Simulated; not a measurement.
Single-point calculation, with input and output: Sn8HSO8

Sn8HSO8 (slab, 18 atoms in the cell), computed with DFT PBE+D3(BJ), scalar-relativistic, plane waves, PAW, spin-polarised.

The structure derives from a Materials Project entry. It belongs to a series of runs on one base structure; here: SH at a hollow Sn-Sn site, density for the difference. Figures and captions count atoms from 1; the log counts them from 0 in places.

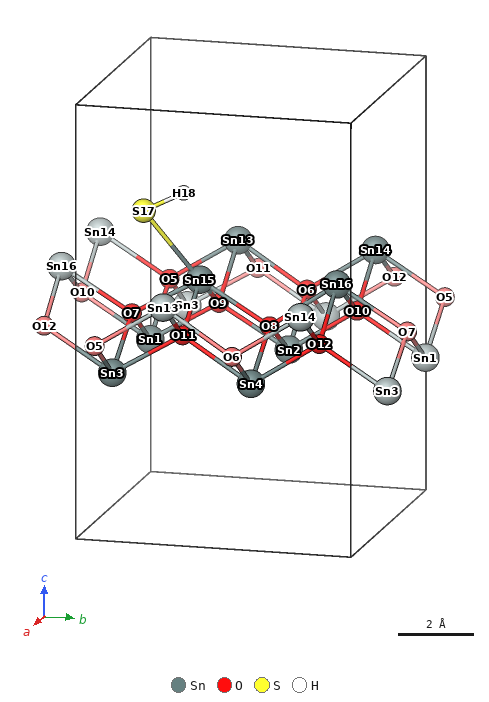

Fig. 1: The structure (ball-and-stick view of the cell of the calculation, with the vacuum cut short, seen slightly off an axis; neighbours outside the cell are drawn fainter; atoms are numbered from 1 in the order of the input). Near neighbours in the crystal (not all of them lie inside the picture): Sn has 4 O at 2.22 to 2.30 Å; O has 4 Sn at 2.17 to 2.30 Å; Sn has 4 O at 2.17 to 2.26 Å and 1 S at 2.66 Å; S has 1 H at 1.35 Å and 1 Sn at 2.66 Å; H has 1 S at 1.35 Å.

## Key numbers

```csv
quantity,value
outcome,converged
electrons treated,167
free energy,−53652.9914 eV
"work function, top face",4.60 eV
"work function, bottom face",4.19 eV
Fermi energy,−1.078 eV
gap on the k-point mesh,0.51 eV
net moment of the cell,1.00 μB
integrated absolute moment,1.08 μB
work function (upper face),4.60 eV
largest force (length of the vector),0.028 eV/Å
hardware,"4 threads of Intel Xeon @ 2.50GHz (Skylake/Cascade Lake), 64 GiB of memory available, shared host"
wall time,3.3 min (CPU time 13 min)
peak memory,5.8 GiB
```

## Notes

The program warns: the state was not tested for a lower one.

## The input
```yaml
crystal:
  lattice:
    - [7.6409906578, 0.001226208, 0.0]
    - [-0.0012413611, 7.6409906553, 0.0]
    - [0.0, 0.0, 21.9839786466]
  atoms:
    - { symbol: Sn, position: [0.3945258719, 0.1056219721, 0.4051046056] }
    - { symbol: Sn, position: [0.3934390541, 0.6090705453, 0.4037218063] }
    - { symbol: Sn, position: [0.9001108986, 0.1055255922, 0.4058671446] }
    - { symbol: Sn, position: [0.9019752654, 0.6099577494, 0.4037637792] }
    - { symbol: O, position: [0.1466470228, 0.1085588162, 0.4602559308] }
    - { symbol: O, position: [0.1472210042, 0.6080714857, 0.4582759276] }
    - { symbol: O, position: [0.6464418789, 0.1081765761, 0.4593039925] }
    - { symbol: O, position: [0.648176387, 0.6088116551, 0.45462206] }
    - { symbol: O, position: [0.3984862798, 0.3566159612, 0.4568162735] }
    - { symbol: O, position: [0.396338057, 0.8574146267, 0.4583604439] }
    - { symbol: O, position: [0.8965656132, 0.3600572728, 0.4583216022] }
    - { symbol: O, position: [0.8976645599, 0.8574692921, 0.4589838583] }
    - { symbol: Sn, position: [0.1475373574, 0.3580150995, 0.5145161554] }
    - { symbol: Sn, position: [0.1466697794, 0.8566433187, 0.5136458562] }
    - { symbol: Sn, position: [0.6502439026, 0.3557592165, 0.5074511346] }
    - { symbol: Sn, position: [0.6462986378, 0.8522273273, 0.5125203688] }
    - { symbol: S, position: [0.790326184, 0.1896376394, 0.6021503597] }
    - { symbol: H, position: [0.8221894889, 0.3434039555, 0.6307276999] }
basis:
  ecutwfc: 600.0
  fft_grid_basis: typed
kpoints:
  mp_grid: { grid: [4, 4, 1] }
hamiltonian:
  xc: pbe
  dispersion: d3bj
  pseudopotentials: { kind: paw }
scf:
  occupations: { method: gaussian, width: 0.05 }
output:
  forces: true
  eigenvalues: true
  populations: true
  write_density: true
  volumetric_format: npy
  bader: true
efield:
  axis: 3
  dipole_correction: true
  ramp_width: 0.04
magnetization:
  spin_polarized: true
checkpoint:
  read: start.run
  write: ck
  compress: false
  write_wavefunctions: false
  write_every: 100000
```

Launched with:
```bash
dft run input.yaml --threads 4 --pin off --max-ram 8847MiB --backend cpu --events-out ev --progress --plain --runs-dir out
```

## Output
```
Warning: checkpoint.read: spin seed differs: saved c239a842075a…, current 0eace64610f2…; the loaded state replaces the seed-built initial guess (but the starting_ns of a DFT+U solve that opens without the state's occupation matrices), so the run may converge into the producing seed's basin, or, where the symmetry group that follows from this deck's starting moments and starting_ns does not hold the saved magnetisation, lose that magnetisation at its first build. Where atoms have moved since the state was saved, this difference can also decide whether moments are moved with them. A self-consistent run of this deck without the state starts from its starting moments and, under a DFT+U term, its starting_ns
Engine: dft, x86_64-unknown-linux-gnu
Pseudopotentials: kind: paw
Pseudopotential: Sn, paw, valence charge 14, recommended cutoff 420 eV (normal), Sn.paw
Pseudopotential: O, paw, valence charge 6, recommended cutoff 420 eV (normal), O.paw
Pseudopotential: S, paw, valence charge 6, recommended cutoff 420 eV (normal), S.paw
Pseudopotential: H, paw, valence charge 1, recommended cutoff 420 eV (normal), H.paw
Functional definition: PBE
  parameter kappa = 0.804
  parameter beta = 0.06672455060314922
  exchange = pbe_x(kappa = kappa, mu = beta*pi^2/3)
  correlation = pbe_c(beta = beta)
Crystal: 18 atoms, lattice volume = 1283.529 Å³
Basis set: ecut = 600 eV, 42787 PW (Γ), exchange–correlation on 128×128×360 points (8 copies of the dense FFT grid, shifted against one another)
Bands: 102, of which v1, the nominal top of the filled ones, is band 84 counted from 1 (83 counted from 0)
Symmetry: 1 space group operations
Space group: P1 (ITA 1), of the structure as read, at distance tolerance 1.1e-4 Å
k-points: 10 of 16 (time reversal used)
Non-local potential: Sn, projectors of the file, l = 0: 2, l = 1: 2, l = 2: 2, l = 3: 2
Non-local potential: O, projectors of the file, l = 0: 2, l = 1: 2, l = 2: 1
Non-local potential: S, projectors of the file, l = 0: 2, l = 1: 2, l = 2: 2
Non-local potential: H, projectors of the file, l = 0: 2, l = 1: 1
PAW form: soft (Blöchl's): semilocal exchange-correlation on the pseudo side does not see the compensation charge
PAW one-centre angular grid: Sn, 590 points (default); XC on 64 Gauss nodes
PAW one-centre angular grid: O, 110 points (default); XC on 64 Gauss nodes
PAW one-centre angular grid: S, 110 points (default); XC on 64 Gauss nodes
PAW one-centre angular grid: H, 110 points (default); XC on 64 Gauss nodes
Initial density: read from a saved state, or passed on in memory by an earlier SCF of this step, an earlier step, the calling program or the single point that the run made first
Stability of the state it starts from, as read at its close in the collinear treatment: not read, because the mixer in use, unlike msr1, does not test its closes by its own steps (another_mixer); its run was given moments
Initial wavefunctions: pseudopotential atomic-orbital guess
Functional: x = pbe(κ = 0.804, μ = 0.2195149727645171), c = pbe(β = 0.06672455060314922)
iter 1 solved again at ethr=2.43e-7 eV; its pass at ethr=3.10e-3 eV (dr2=4.05e-4 eV) is discarded
SCF iter   1: F=—  HF=-53652.991231 eV  |F-HF|=—  |Δ(HF+E_count)|=         —  Δρ=1.57e-6 (↑1.57e-6 ↓1.57e-6)  dr2=8.96e-8  dr2_m=4.27e-10  M=1.000 μB ∫|m|=1.103 μB  β_m=1.20  ethr=2.43e-7  p=-0.133 e·Å  D=-1.87e-2 V/Å  ΔV_dip=0.41 eV  dr2_dipole=9.86e-11  V_vac-E_F(+/−)=4.60/4.19 eV  ⟨swp⟩=4.6  Hψ=15880  notcnv=0
efield: sawtooth ramp at fractional position 0.9800 (handed on by an earlier solve), width 0.0400; the density the first Hamiltonian is built on has a dipole p = -0.133 e·Å; the dipole correction subtracts the counter field D = -1.87e-2 V/Å, which shifts the + side's vacuum level by +0.41 eV against the − side's; the planar-averaged density in the ramp window peaks in size at 5.5e-7 e/Å³
eigensolver tolerance schedule: the retry pair's looser diagonalisation over-reported the residual by 4518.48 of it (diagonalisation noise at 0.55 of the residual, at the tolerance the schedule requests for it); recorded, not acted on — ethr = c·dr2/N_el stays at c = 1.0e-1
preconditioner: auto → Resta (q_TF=auto, 1.942 Å⁻¹)  ε∞=1.6  [insulator: Δε(μ)=0.510 eV  Ē_g=17.385 eV  σ=0.050 eV  W_gap=1.00  n_scr=176 (ndim 8)  ℏωp=13.4 eV  f_vac=0.694  D(μ)=0.00/eV (n_scr^D=0)  ε∞_Penn≈1.6  vacuum switching on, ρ_ref=2.2e-2 e/Å³]
spin=Collinear: Resta preconditioning applied to the charge; magnetization (m = ρ↑ − ρ↓) channel mixes plain (no charge-response kernel on spin).
SCF iter   2: F=—  HF=-53652.991449 eV  |F-HF|=—  |Δ(HF+E_count)|=   2.18e-4  Δρ=1.12e-6 (↑1.12e-6 ↓1.11e-6)  dr2=4.44e-8  dr2_m=1.84e-10  M=1.000 μB ∫|m|=1.103 μB  β_m=0.51  ethr=5.37e-11  p=-0.133 e·Å  D=-1.87e-2 V/Å  ΔV_dip=0.41 eV  dr2_dipole=6.49e-11  V_vac-E_F(+/−)=4.60/4.19 eV  ⟨swp⟩=17.3  Hψ=10897  notcnv=0
density mixer auto → msr1: gapped (density of states about μ 0.14 of a free-electron gas's, 176 screened modes)
SCF iter   3: F=-53652.991449 eV  HF=-53652.991449 eV  |F-HF|=9.93e-9  |Δ(HF+E_count)|=   2.78e-8  Δρ=7.36e-7 (↑6.72e-7 ↓7.36e-7)  dr2=2.58e-8  dr2_m=1.32e-10  M=1.000 μB ∫|m|=1.103 μB  ethr=2.66e-11  p=-0.133 e·Å  D=-1.87e-2 V/Å  ΔV_dip=0.41 eV  dr2_dipole=2.35e-10  V_vac-E_F(+/−)=4.60/4.19 eV  ⟨swp⟩=2.0  Hψ=6010  notcnv=0
SCF 1 converged in 3 iterations: F = -53652.991449 eV  dr2 = 2.58e-8
  greatest PAW one-centre occupation: 0.994 electrons in one spin orbital (limit 2), on the Sn atom at site 14 (counted from 0), in its partial waves of l = 2
SCF converged after 3 iterations
Magnetization: 1.0000 μB (84.0000 up, 83.0000 down)
Absolute magnetization: 1.0844 μB (∫|ρ↑−ρ↓|, with the PAW one-centre terms)
Spin contamination: 0.0027 ħ² per cell (⟨S²⟩ above its minimum at these occupations)
Per-site moments (μB) at R_I (Å): [(0.0012587884252631106, 0.9194039690945743), (0.002778334573477893, 0.9203369439840259), (0.00030477769983624397, 0.918351109687833), (0.0014965621804789366, 0.9175629774381132), (0.0005603804638947, 0.9204223937559958), (0.0007101727114362948, 0.9175629774381132), (0.013228425902362149, 0.8942798735873383), (0.0954864260585973, 0.9233864158881709), (0.08503333866631232, 0.9167987012060352), (0.0009792510115627377, 0.9194039690945743), (0.02432791684423756, 0.895236358314177), (0.0005646314805533544, 0.918351109687833), (0.0008500402107734985, 0.9275419885063968), (0.0007177920632970037, 0.9282770081673791), (0.09618489777827141, 0.8942798735873383), (0.0012616643283000326, 0.9285480217382301), (0.05535315395693124, 0.5586929411583207), (-0.0006027381256116198, 0.5586929411583207)]
Free energy (F): -53652.991449 eV
Harris-Foulkes:  -53652.991449 eV  (|F-HF|=9.93e-9)
Internal energy: -53652.991449 eV  (E = F + TS)
E sigma→0 (E₀):  -53652.991449 eV
Fermi energy:    -1.078050 eV
Dipole field:    D = -0.018715 V/Å  (p = -0.132748 e·Å, saw-weighted, corrected)
Work function:   Φ+ = 4.5990 eV   Φ− = 4.1875 eV
Levels:          The Fermi level and band energies are counted from a zero that moves with the ramp; work functions are not
--- Per-component energies (eV) ---
  E_band       = -2521.097433
  E_kinetic    = 3007.940946
  E_local      = -113898.456642  (includes V_loc(G=0)·N_el)
  E_nonlocal   = 158.598774
  E_hartree    = 56478.365796
  E_xc         = -3754.129698
  E_vxc        = -1615.440747  (∫ρ·V_xc dr)
  E_paw        = -34953.245147  (= ΣΔE_a)
  E_vpaw       = -3128.053306  (= ΣTr[D̂ρ^β])
  E_aug_tail   = 0.004753  (compensation charges beyond the density's cutoff)
  E_efield     = 0.001242  (sawtooth field / dipole correction)
  E_vefield    = -2.439093  (∫n·V_field dr)
  E_ewald      = 39310.382908
  E_disp       = -2.454382  (pairwise vdW)
  E_smearing   = -0.000000  (= −TS)
  E_closure    = -0.000000  (closes the sum)
  Σ components = -53652.991449   (vs F -53652.991449, Δ=0.00e0)
--- Forces (eV/Å), atoms counted from 1 ---
  atom   1  Sn    -0.00460715     0.00710781    -0.00105137
  atom   2  Sn     0.00545119    -0.00415205    -0.00055196
  atom   3  Sn     0.00066657     0.00248357     0.00995141
  atom   4  Sn    -0.00717192     0.00047791    -0.00370967
  atom   5  O      0.00559977    -0.00542975    -0.01051042
  atom   6  O      0.00307457    -0.00282297     0.00745669
  atom   7  O      0.00030502     0.00263161     0.01051965
  atom   8  O      0.00226289     0.00283283    -0.00329379
  atom   9  O      0.00460005    -0.00170740    -0.00779119
  atom  10  O      0.00115466    -0.00024706     0.01097037
  atom  11  O     -0.00606433     0.00507911     0.00804762
  atom  12  O      0.00404847    -0.00620930    -0.01371785
  atom  13  Sn    -0.00675619    -0.00119349    -0.00389195
  atom  14  Sn     0.00015866     0.00573023     0.01188939
  atom  15  Sn     0.00365267     0.00162611    -0.00836773
  atom  16  Sn    -0.00709046    -0.00085955    -0.00435480
  atom  17  S     -0.00128810    -0.02617531    -0.00962981
  atom  18  H      0.00197293     0.02084759     0.00804946
  max |Σ_I F_I| component: 3.07e-5 eV/Å
--- Band table (eV; the first three rows and the last of 20) ---
  k-point 0 ↑: bands = ["-23.0514", "-22.9699", "-22.9601", "-22.8022", "-22.7921", "-22.7602", "-22.7497", "-22.7410", "-22.7032", "-22.5972", "-22.5813", "-22.5757", "-22.4953", "-22.4602", "-22.4593", "-22.4533", "-22.4465", "-22.4452", "-22.4354", "-22.4329", "-22.4267", "-22.4256", "-22.4210", "-22.4154", "-22.4059", "-22.4031", "-22.3972", "-22.3924", "-22.3792", "-22.3704", "-22.3683", "-22.3591", "-22.3492", "-22.3482", "-22.3425", "-22.3411", "-22.3397", "-22.3382", "-22.3205", "-22.3041", "-20.9622", "-19.6143", "-19.6002", "-19.5771", "-19.5245", "-19.3077", "-19.2977", "-18.4582", "-14.3235", "-9.7826", "-9.7558", "-9.1991", "-8.4119", "-8.2940", "-8.2878", "-8.2571", "-6.9803", "-6.9588", "-6.7429", "-6.2085", "-6.1359", "-6.0484", "-6.0034", "-5.9903", "-5.9672", "-5.7117", "-5.6089", "-5.5908", "-5.5734", "-5.5453", "-4.4333", "-4.3829", "-3.9668", "-3.9635", "-3.3341", "-3.3219", "-3.2581", "-2.9469", "-2.9061", "-2.8214", "-2.7958", "-2.4769", "-2.3345", "-1.4303", "0.8033", "0.8171", "0.8920", "0.9221", "0.9450", "0.9949", "1.1363", "1.7379", "2.7971", "2.9703", "3.0015", "3.1027", "3.1594", "3.3992", "3.5259", "3.5416", "3.6267", "3.7914"]
  k-point 1 ↑: bands = ["-23.0503", "-22.9684", "-22.9582", "-22.8043", "-22.7933", "-22.7636", "-22.7470", "-22.7364", "-22.6789", "-22.6069", "-22.5791", "-22.5617", "-22.4952", "-22.4694", "-22.4593", "-22.4532", "-22.4485", "-22.4453", "-22.4421", "-22.4357", "-22.4300", "-22.4235", "-22.4205", "-22.4180", "-22.4125", "-22.4030", "-22.3976", "-22.3935", "-22.3778", "-22.3717", "-22.3669", "-22.3645", "-22.3595", "-22.3487", "-22.3467", "-22.3439", "-22.3399", "-22.3379", "-22.3189", "-22.3066", "-20.8379", "-20.0640", "-19.5596", "-19.5328", "-19.3604", "-19.3398", "-19.1016", "-18.5305", "-14.3232", "-9.6122", "-9.5714", "-9.1622", "-8.7850", "-8.5602", "-8.5354", "-7.6276", "-7.0193", "-6.8783", "-6.7993", "-6.4605", "-6.3213", "-6.2612", "-6.2489", "-6.2230", "-6.1076", "-5.9407", "-5.3563", "-5.0143", "-4.9859", "-4.9732", "-4.5848", "-4.4304", "-4.1010", "-3.8960", "-3.5616", "-3.5516", "-3.4052", "-3.0205", "-2.9159", "-2.8389", "-2.7431", "-2.3606", "-2.3126", "-1.3865", "0.8816", "0.9359", "1.0225", "1.0922", "1.2057", "1.2573", "1.3036", "1.8507", "2.5286", "2.8932", "2.9721", "3.0832", "3.1719", "3.2858", "3.3302", "3.4854", "3.6409", "3.6682"]
  k-point 2 ↑: bands = ["-23.0491", "-22.9669", "-22.9563", "-22.8054", "-22.7939", "-22.7652", "-22.7451", "-22.7344", "-22.6446", "-22.6198", "-22.5749", "-22.5351", "-22.5111", "-22.4933", "-22.4599", "-22.4553", "-22.4514", "-22.4457", "-22.4434", "-22.4376", "-22.4322", "-22.4253", "-22.4206", "-22.4167", "-22.4106", "-22.4075", "-22.4058", "-22.3925", "-22.3760", "-22.3728", "-22.3700", "-22.3686", "-22.3604", "-22.3490", "-22.3469", "-22.3462", "-22.3406", "-22.3381", "-22.3176", "-22.3094", "-20.5491", "-20.4699", "-19.5169", "-19.4687", "-19.4221", "-19.3849", "-18.7764", "-18.7245", "-14.3229", "-9.3076", "-9.1019", "-9.0779", "-9.0285", "-8.9984", "-8.9691", "-7.1014", "-6.8988", "-6.8863", "-6.7840", "-6.6530", "-6.5489", "-6.5149", "-6.3533", "-6.3340", "-6.3216", "-6.0388", "-4.8891", "-4.8547", "-4.5778", "-4.5006", "-4.4355", "-4.2052", "-4.1880", "-4.1744", "-4.0973", "-3.7643", "-3.6555", "-3.0309", "-2.8655", "-2.8392", "-2.7490", "-2.3128", "-2.2665", "-1.3466", "0.9336", "0.9949", "1.0511", "1.3550", "1.5561", "1.7524", "1.8296", "2.0043", "2.1292", "2.3387", "2.7907", "3.0573", "3.2335", "3.3114", "3.3295", "3.4599", "3.7024", "3.7152"]
  k-point 9 ↓: bands = ["-22.9862", "-22.9093", "-22.9033", "-22.7968", "-22.7318", "-22.7186", "-22.7050", "-22.6812", "-22.6186", "-22.6035", "-22.5816", "-22.5320", "-22.5153", "-22.4914", "-22.4724", "-22.4579", "-22.4563", "-22.4475", "-22.4400", "-22.4387", "-22.4342", "-22.4254", "-22.4174", "-22.4150", "-22.4140", "-22.4081", "-22.4043", "-22.3909", "-22.3825", "-22.3746", "-22.3665", "-22.3588", "-22.3568", "-22.3540", "-22.3508", "-22.3454", "-22.3410", "-22.3367", "-22.3173", "-22.3122", "-20.2192", "-20.1135", "-20.1079", "-20.0577", "-18.9149", "-18.8804", "-18.8366", "-18.8274", "-14.0322", "-9.3173", "-9.2260", "-9.2077", "-9.1749", "-7.8869", "-7.8182", "-7.8103", "-7.7748", "-7.2749", "-7.1493", "-7.1282", "-7.0712", "-6.2101", "-5.4345", "-5.4186", "-5.3874", "-5.3853", "-5.3725", "-5.3098", "-5.2750", "-5.2689", "-4.4164", "-3.9754", "-3.8434", "-3.7347", "-3.5850", "-3.5630", "-3.5395", "-3.5218", "-2.9204", "-2.7715", "-2.3275", "-2.2731", "-2.1320", "-0.7460", "1.1404", "1.2672", "1.2882", "1.5095", "2.2221", "2.4498", "2.4701", "2.5300", "2.5584", "2.6192", "2.6739", "2.7785", "2.8126", "2.9533", "3.0362", "3.0752", "3.1675", "3.2870"]
--- Löwdin populations: 18 sites ---
  site symbol       q [e]    m [muB]
     0     Sn     13.1641     0.0069
     1     Sn     13.1644     0.0162
     2     Sn     13.1629     0.0026
     3     Sn     13.1652     0.0083
     4      O      6.7610     0.0005
     5      O      6.7664     0.0006
     6      O      6.7627     0.0117
     7      O      6.7577     0.0998
     8      O      6.7570     0.0878
     9      O      6.7649     0.0009
    10      O      6.7613     0.0227
    11      O      6.7632     0.0005
    12     Sn     13.1692     0.0040
    13     Sn     13.1580     0.0016
    14     Sn     12.9698     0.3700
    15     Sn     13.1577     0.0079
    16      S      6.3113     0.3542
    17      H      0.8584    -0.0071
  spilling = 0.003741 (of n_electrons = 167.000000)
--- Bader charges: 18 sites ---
  site symbol  charge [e]  shift [e]    m [muB]
     0     Sn      1.2772     0.0022     0.0068
     1     Sn      1.2791     0.0022     0.0142
     2     Sn      1.2780     0.0022     0.0023
     3     Sn      1.2773     0.0023     0.0078
     4      O     -1.2723     0.0021     0.0008
     5      O     -1.2755     0.0021     0.0017
     6      O     -1.2664     0.0024     0.0142
     7      O     -1.2563     0.0020     0.1033
     8      O     -1.2562     0.0020     0.0919
     9      O     -1.2749     0.0021     0.0018
    10      O     -1.2650     0.0024     0.0260
    11      O     -1.2743     0.0022     0.0009
    12     Sn      1.2916     0.0013     0.0063
    13     Sn      1.2899     0.0018     0.0034
    14     Sn      1.5879     0.0034     0.3507
    15     Sn      1.3051     0.0017     0.0110
    16      S     -0.4181     0.0052     0.3557
    17      H     -0.0271     0.0055     0.0010
  estimated error of the sums over rays = 2.9e-4 e
```

## File populations.tsv
```
# site	symbol	l	j	q_up	q_dn
# orbitals = lowdin
# n_electrons = 167.000000
# spilling = 0.003741
0	Sn	0_5S	-	0.838745	0.837213
0	Sn	1_5P	-	0.749339	0.743989
0	Sn	2_4D	-	4.997421	4.997355
1	Sn	0_5S	-	0.842805	0.836439
1	Sn	1_5P	-	0.750098	0.740335
1	Sn	2_4D	-	4.997393	4.997345
2	Sn	0_5S	-	0.840507	0.840425
2	Sn	1_5P	-	0.744855	0.742319
2	Sn	2_4D	-	4.997417	4.997400
3	Sn	0_5S	-	0.839349	0.836885
3	Sn	1_5P	-	0.749975	0.744213
3	Sn	2_4D	-	4.997394	4.997335
4	O	0_2S	-	0.889632	0.889696
4	O	1_2P	-	2.491123	2.490554
5	O	0_2S	-	0.890614	0.890659
5	O	1_2P	-	2.492927	2.492241
6	O	0_2S	-	0.888324	0.888608
6	O	1_2P	-	2.498865	2.486866
7	O	0_2S	-	0.897968	0.890352
7	O	1_2P	-	2.530784	2.438631
8	O	0_2S	-	0.897206	0.890875
8	O	1_2P	-	2.525168	2.443742
9	O	0_2S	-	0.890357	0.890456
9	O	1_2P	-	2.492532	2.491523
10	O	0_2S	-	0.889455	0.889273
10	O	1_2P	-	2.502560	2.479996
11	O	0_2S	-	0.889622	0.889744
11	O	1_2P	-	2.492199	2.491597
12	Sn	0_5S	-	0.864148	0.862409
12	Sn	1_5P	-	0.724727	0.722513
12	Sn	2_4D	-	4.997731	4.997712
13	Sn	0_5S	-	0.848352	0.847381
13	Sn	1_5P	-	0.733966	0.733346
13	Sn	2_4D	-	4.997496	4.997495
14	Sn	0_5S	-	0.830952	0.595273
14	Sn	1_5P	-	0.841660	0.707731
14	Sn	2_4D	-	4.997323	4.996886
15	Sn	0_5S	-	0.852741	0.850071
15	Sn	1_5P	-	0.732510	0.727338
15	Sn	2_4D	-	4.997551	4.997524
16	S	0_3S	-	0.882646	0.876519
16	S	1_3P	-	2.450081	2.102006
17	H	0_1S	-	0.425646	0.432766
```
